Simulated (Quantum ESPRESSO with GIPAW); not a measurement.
# C₂H₈BrN: what parts the ¹³C shieldings of C(1) and C(2)

C₂H₈BrN (space group P2₁/m, No. 11). The magnetic shielding tensors come from a GIPAW calculation (PBEsol, Quantum ESPRESSO), after the atoms had been relaxed in the given cell. The method adds up four parts: the currents of the core electrons, of the valence electrons as smooth waves, and two corrections for what these waves miss close to the nucleus, one diamagnetic and one paramagnetic.

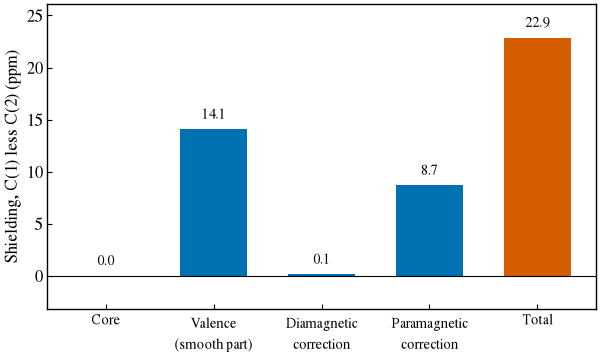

| site | neighbours | core | valence | diamagnetic corr. | paramagnetic corr. | shielding (ppm) |
| --- | --- | --- | --- | --- | --- | --- |
| C(2) | one N, one C and two H at 1.10 to 1.51 Å | 200.0 | −10.4 | 4.7 | −63.3 | 130.9 |
| C(1) | one C and three H at 1.10 to 1.51 Å | 200.0 | 3.6 | 4.8 | −54.6 | 153.8 |

C(1) is shielded by 22.9 ppm more than C(2). Most of this, 14.1 ppm, comes from the smooth valence part. The core part is that of the free atom and so the same on both. The run says nothing on whether this crystal structure is the stable one.

Measured cost of this study's runs, whether or not they are used above (PBEsol, H8C2BrN, 24 atoms, k-mesh 4×3×2, cutoff 65 Ry), all on 4 MPI ranks of Intel Xeon Platinum 8259CL at 2.50GHz (Skylake/Cascade Lake), shared host:

| program | run | wall time |
| --- | --- | --- |
| Quantum ESPRESSO's pw.x | SCF | 90 s |
| Quantum ESPRESSO's gipaw.x | NMR shieldings | 17 min |

Each time is that of one step. Some steps read the files of earlier runs, which need not all be listed here.

[This study's Quantum ESPRESSO runs used a patched development version (8.0dev).]
